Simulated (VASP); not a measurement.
Single-point calculation, with input and output: SbSi₁₁S₂₄ (charge +1) (part 1 of 3)

The run: single-point calculation of SbSi₁₁S₂₄ (defect cell, 36 atoms in the cell, total charge +1). Method and program: Kohn-Sham DFT of a periodic cell, PBE, VASP PAW PBE potentials, recommended, no spin polarisation (VASP 6.6.1).

The structure derives from an entry of the Crystallography Open Database. It belongs to a series of runs on one base structure; here: Sb on a Si site, charge +1, ions relaxed.

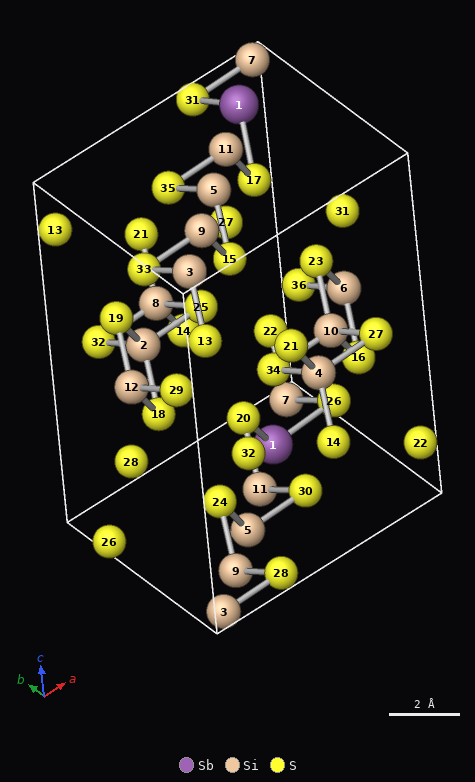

Fig. 1: The input geometry (ball-and-stick view of the reduced cell, seen at an oblique angle; atoms are numbered from 1 in the order of the input). Near neighbours in the crystal (not all of them lie inside the picture): Sb has 4 S at 2.36 to 2.37 Å; Si has 4 S at 2.11 to 2.19 Å; S has 2 Si at 2.11 to 2.15 Å; S has 1 Sb at 2.36 to 2.37 Å and 1 Si at 2.18 to 2.19 Å.

### INCAR
```
PREC     = Accurate       # precision mode
ENCUT    = 520            # plane-wave cutoff, eV
EDIFF    = 1E-6           # SCF threshold, eV
ISMEAR   = -1             # smearing method
SIGMA    = 0.01           # smearing width, eV
LREAL    = Auto         
LASPH    = T              # aspherical terms in the spheres
NELM     = 100            # most SCF steps
ALGO     = Fast           # electronic algorithm
ISIF     = 2              # what is computed and relaxed
LWAVE    = F              # write WAVECAR
LCHARG   = F              # write CHGCAR
GGA      = PE             # functional
NBANDS   = 120            # bands
NELECT   = 192.0
```

### KPOINTS
```
regular mesh
0
Gamma
  3 3 2
```

### POSCAR
```
Si11SbS24
1.0
   -2.7820000000      4.7725000000      8.3280000000
    5.5640000000     -9.5450000000      0.0000000000
    5.5640000000      9.5450000000     -5.5520000000
Sb Si S
1 11 24
Direct
    0.4998031315      0.2498661405     -0.0002467415
    0.4997508202      0.2508139288      0.4998278537
    0.8232585443      0.9115092876     -0.0002760967
    0.8341245136      0.9177355029      0.5012238336
    0.1765072021      0.5881745482     -0.0002257583
    0.1665227705      0.5819103617      0.4997101803
    0.1443629503      0.0720992175     -0.0002680051
    0.1677169500      0.0847177047      0.5007010167
    0.4989686457      0.7493960110     -0.0002422360
    0.5008078214      0.7509991733      0.5003729707
    0.8542308020      0.4270200153     -0.0002479314
    0.8339150489      0.4157624629      0.4996791958
    0.0986724995      0.0957220552      0.1670937780
    0.1115917539      0.1028907009      0.6661488165
    0.4481885661      0.7696596978      0.1667738260
    0.4433648644      0.7677245978      0.6649961210
    0.8102190094      0.4542798161      0.1743621934
    0.7766355679      0.4348972183      0.6649049585
    0.5572394290      0.2321815599      0.3347592441
    0.5774017667      0.2393562167      0.8251320143
    0.8905387019      0.8995285917      0.3360132702
    0.8755138951      0.8911331923      0.8323526780
    0.2233952570      0.5646811243      0.3346810242
    0.2254994100      0.5670371342      0.8327657785
    0.3039598902      0.9877380491      0.4552518969
    0.2722329597      0.9614652692      0.9494154976
    0.6370372875      0.6539652497      0.4551338871
    0.6304787118      0.6481755504      0.9527463544
    0.9694114017      0.3185301964      0.4538544075
    0.9799794608      0.3223408219      0.9518881816
    0.3392868065      0.3441573090      0.0500744558
    0.3640537094      0.3478105566      0.5457640193
    0.6931496674      0.0134244140      0.0467179669
    0.6980601985      0.0147173765      0.5466969993
    0.0437983336      0.6893945296      0.0476374471
    0.0303216514      0.6791844181      0.5448269020
```

Machine: 1 thread of AMD EPYC (Zen 3), 64 GiB of memory available, shared host.

Run as:
```bash
cat potpaw_PBE.64/Sb/POTCAR potpaw_PBE.64/Si/POTCAR potpaw_PBE.64/S/POTCAR > POTCAR
mpirun -np 1 vasp_std > vasp.out
```

### OSZICAR
```
N       E                     dE             d eps       ncg     rms          rms(c)
DAV:   1     0.111050571471E+04    0.11105E+04   -0.78610E+04  2400   0.135E+03
DAV:   2    -0.723890837987E+02   -0.11829E+04   -0.11370E+04  3016   0.235E+02
DAV:   3    -0.189167351856E+03   -0.11678E+03   -0.11563E+03  2864   0.794E+01
DAV:   4    -0.193014538998E+03   -0.38472E+01   -0.38275E+01  3104   0.160E+01
DAV:   5    -0.193128587311E+03   -0.11405E+00   -0.11386E+00  2976   0.277E+00    0.442E+01
RMM:   6    -0.187743283126E+03    0.53853E+01   -0.80768E+00  2616   0.535E+00    0.273E+01
RMM:   7    -0.187258272387E+03    0.48501E+00   -0.15054E+01  2891   0.717E+00    0.486E+00
RMM:   8    -0.186922329523E+03    0.33594E+00   -0.24596E+00  2785   0.365E+00    0.852E-01
RMM:   9    -0.186916524679E+03    0.58048E-02   -0.16628E-01  2897   0.119E+00    0.637E-01
RMM:  10    -0.186921798110E+03   -0.52734E-02   -0.67843E-02  3172   0.538E-01    0.475E-01
RMM:  11    -0.186922005680E+03   -0.20757E-03   -0.14919E-02  2862   0.283E-01    0.215E-01
RMM:  12    -0.186921386411E+03    0.61927E-03   -0.38116E-03  2868   0.153E-01    0.429E-02
RMM:  13    -0.186921468909E+03   -0.82499E-04   -0.12645E-03  3345   0.755E-02    0.488E-02
RMM:  14    -0.186921465100E+03    0.38098E-05   -0.18028E-04  3235   0.303E-02    0.230E-02
RMM:  15    -0.186921460865E+03    0.42348E-05   -0.37692E-05  3151   0.138E-02    0.110E-02
RMM:  16    -0.186921460990E+03   -0.12552E-06   -0.92770E-06  2592   0.643E-03
   1 F= -.18692146E+03 E0= -.18692146E+03  d E =-.105098E-12
```

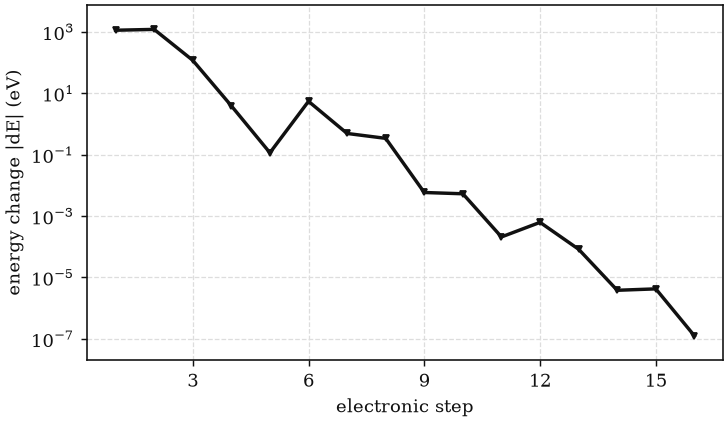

Fig. 2: Convergence of the self-consistent field: energy change |dE| against the electronic step. It takes 16 electronic steps. The density is held fixed in the first few steps, and dE rises again when its update begins.

### Parts of OUTCAR
```
PREC = Accurate
   ENCUT = 520
   EDIFF = 1E-6
   ISMEAR = -1
   LREAL = Auto
   LASPH = T
   NELM = 100
   ISIF = 2
   GGA = PE
   NELECT = 192.0

 ion  position               nearest neighbor table
   1  0.500  0.250  1.000-  31 2.36  26 2.36  20 2.37  17 2.37  11 2.95   7 2.96
   2  0.500  0.251  0.500-  32 2.14  25 2.14  18 2.15  19 2.15   8 2.77  12 2.78
   3  0.823  0.912  1.000-  28 2.13  33 2.13  13 2.15  22 2.15   7 2.67   9 2.70
   4  0.834  0.918  0.501-  34 2.14  27 2.14  21 2.14  14 2.15  10 2.77   8 2.78
   5  0.177  0.588  1.000-  15 2.13  24 2.13  30 2.15  35 2.15  11 2.68   9 2.69
   6  0.167  0.582  0.500-  29 2.14  16 2.14  23 2.15  36 2.15  12 2.77  10 2.78
   7  0.144  0.072  1.000-  22 2.11  13 2.11  31 2.19  26 2.19   3 2.67   1 2.96
   8  0.168  0.085  0.501-  32 2.14  21 2.14  25 2.14  14 2.15   2 2.77   4 2.78
   9  0.499  0.749  1.000-  24 2.14  15 2.14  33 2.14  28 2.14   5 2.69   3 2.70
  10  0.501  0.751  0.500-  34 2.14  16 2.14  27 2.14  23 2.15   4 2.77   6 2.78
  11  0.854  0.427  1.000-  30 2.11  35 2.11  17 2.18  20 2.18   5 2.68   1 2.95
  12  0.834  0.416  0.500-  29 2.14  19 2.14  36 2.15  18 2.15   6 2.77   2 2.78
  13  0.099  0.096  0.167-   7 2.11   3 2.15
  14  0.112  0.103  0.666-   8 2.15   4 2.15
  15  0.448  0.770  0.167-   5 2.13   9 2.14
  16  0.443  0.768  0.665-   6 2.14  10 2.14
  17  0.810  0.454  0.174-  11 2.18   1 2.37
  18  0.777  0.435  0.665-   2 2.15  12 2.15
  19  0.557  0.232  0.335-  12 2.14   2 2.15
  20  0.577  0.239  0.825-  11 2.18   1 2.37
  21  0.891  0.900  0.336-   8 2.14   4 2.14
  22  0.876  0.891  0.832-   7 2.11   3 2.15
  23  0.223  0.565  0.335-   6 2.15  10 2.15
  24  0.225  0.567  0.833-   5 2.13   9 2.14
  25  0.304  0.988  0.455-   2 2.14   8 2.14
  26  0.272  0.961  0.949-   7 2.19   1 2.36
  27  0.637  0.654  0.455-   4 2.14  10 2.14
  28  0.630  0.648  0.953-   3 2.13   9 2.14
  29  0.969  0.319  0.454-  12 2.14   6 2.14
  30  0.980  0.322  0.952-  11 2.11   5 2.15
  31  0.339  0.344  0.050-   7 2.19   1 2.36
  32  0.364  0.348  0.546-   2 2.14   8 2.14
  33  0.693  0.013  0.047-   3 2.13   9 2.14
  34  0.698  0.015  0.547-  10 2.14   4 2.14
  35  0.044  0.689  0.048-  11 2.11   5 2.15
  36  0.030  0.679  0.545-  12 2.15   6 2.15

  LATTYP: Found a triclinic cell.
 ALAT       =    22.9380522277
 B/A-ratio  =     0.6853418487
 C/A-ratio  =     0.8815810452
 COS(alpha) =     0.0020980567
 COS(beta)  =     0.5012836061
 COS(gamma) =     0.8577870751

  Lattice vectors:

 A1 = (  22.2560000000,  -0.0000000000,   5.5520000000)
 A2 = (  11.1280000000,  -0.0000000000,  11.1040000000)
 A3 = (  13.9100000000,  -4.7725000000, -13.8800000000)

Analysis of symmetry for initial positions (statically):
=====================================================================
 Subroutine PRICEL returns:
 Original cell was already a primitive cell.

 Routine SETGRP: Setting up the symmetry group for a
 triclinic supercell.

 Subroutine GETGRP returns: Found  1 space group operations
 (whereof  1 operations were pure point group operations)
 out of a pool of  2 trial point group operations.

The static configuration has the point symmetry C_1 .

Analysis of symmetry for dynamics (positions and initial velocities):
=====================================================================
 Subroutine PRICEL returns:
 Original cell was already a primitive cell.

 Routine SETGRP: Setting up the symmetry group for a
 triclinic supercell.

 Subroutine GETGRP returns: Found  1 space group operations
 (whereof  1 operations were pure point group operations)
 out of a pool of  2 trial point group operations.

The dynamic configuration has the point symmetry C_1 .

 Subroutine INISYM returns: Found  1 space group operations
 (whereof  1 operations are pure point group operations),
 and found     1 'primitive' translations

----------------------------------------------------------------------------------------

                                     Primitive cell

  volume of cell :     884.5732

  direct lattice vectors                    reciprocal lattice vectors
    -2.782000000  4.772500000  8.328000000     0.059908938  0.034922298  0.120076849
     5.564000000 -9.545000000  0.000000000     0.119817877 -0.034922298  0.060038425
     5.564000000  9.545000000 -5.552000000     0.089863408  0.052383447  0.000000000

  length of vectors
     9.993591159 11.048308513 12.364862514     0.138661810  0.138493693  0.104016621

  position of ions in fractional coordinates (direct lattice)
     0.499803132  0.249866141  0.999753259
     0.499750820  0.250813929  0.499827854
     0.823258544  0.911509288  0.999723903
     0.834124514  0.917735503  0.501223834
     0.176507202  0.588174548  0.999774242
     0.166522771  0.581910362  0.499710180
     0.144362950  0.072099218  0.999731995
     0.167716950  0.084717705  0.500701017
     0.498968646  0.749396011  0.999757764
     0.500807821  0.750999173  0.500372971
     0.854230802  0.427020015  0.999752069
     0.833915049  0.415762463  0.499679196
     0.098672499  0.095722055  0.167093778
     0.111591754  0.102890701  0.666148816
     0.448188566  0.769659698  0.166773826
     0.443364864  0.767724598  0.664996121
     0.810219009  0.454279816  0.174362193
     0.776635568  0.434897218  0.664904959
     0.557239429  0.232181560  0.334759244
     0.577401767  0.239356217  0.825132014
     0.890538702  0.899528592  0.336013270
     0.875513895  0.891133192  0.832352678
     0.223395257  0.564681124  0.334681024
     0.225499410  0.567037134  0.832765778
     0.303959890  0.987738049  0.455251897
     0.272232960  0.961465269  0.949415498
     0.637037288  0.653965250  0.455133887
     0.630478712  0.648175550  0.952746354
     0.969411402  0.318530196  0.453854408
     0.979979461  0.322340822  0.951888182
     0.339286806  0.344157309  0.050074456
     0.364053709  0.347810557  0.545764019
     0.693149667  0.013424414  0.046717967
     0.698060199  0.014717377  0.546696999
     0.043798334  0.689394530  0.047637447
     0.030321651  0.679184418  0.544826902

  ion indices of the primitive-cell ions
   primitive index   ion index
                 1           1
                 2           2
                 3           3
                 4           4
                 5           5
                 6           6
                 7           7
                 8           8
                 9           9
                10          10
                11          11
                12          12
                13          13
                14          14
                15          15
                16          16
                17          17
                18          18
                19          19
                20          20
                21          21
                22          22
                23          23
                24          24
                25          25
                26          26
                27          27
                28          28
                29          29
                30          30
                31          31
                32          32
                33          33
                34          34
                35          35
                36          36

----------------------------------------------------------------------------------------

 KPOINTS: regular mesh

Automatic generation of k-mesh.
 Grid dimensions read from file:
 generate k-points for:    3    3    2

 Generating k-lattice:

  Cartesian coordinates                     Fractional coordinates (reciprocal lattice)
     0.019969646  0.011640766  0.040025616     0.333333333  0.000000000 -0.000000000
     0.039939292 -0.011640766  0.020012808     0.000000000  0.333333333  0.000000000
     0.044931704  0.026191723  0.000000000     0.000000000  0.000000000  0.500000000

  Length of vectors
     0.046220603  0.046164564  0.052008311

  Shift w.r.t. Gamma in fractional coordinates (k-lattice)
     0.000000000  0.000000000  0.000000000

 Subroutine IBZKPT returns following result:
 ===========================================

 Found     10 irreducible k-points:

 Following reciprocal coordinates:
            Coordinates               Weight
  0.000000  0.000000  0.000000      1.000000
  0.333333 -0.000000 -0.000000      2.000000
  0.000000  0.333333 -0.000000      2.000000
  0.333333  0.333333 -0.000000      2.000000
 -0.333333  0.333333  0.000000      2.000000
  0.000000 -0.000000  0.500000      1.000000
  0.333333 -0.000000  0.500000      2.000000
  0.000000  0.333333  0.500000      2.000000
  0.333333  0.333333  0.500000      2.000000
 -0.333333  0.333333  0.500000      2.000000
```

Timing: the PBE single point behind this (36 atoms in its input) needed 49 min on one MPI rank of AMD EPYC 7R13 (Zen 3). The machine was shared with other jobs.
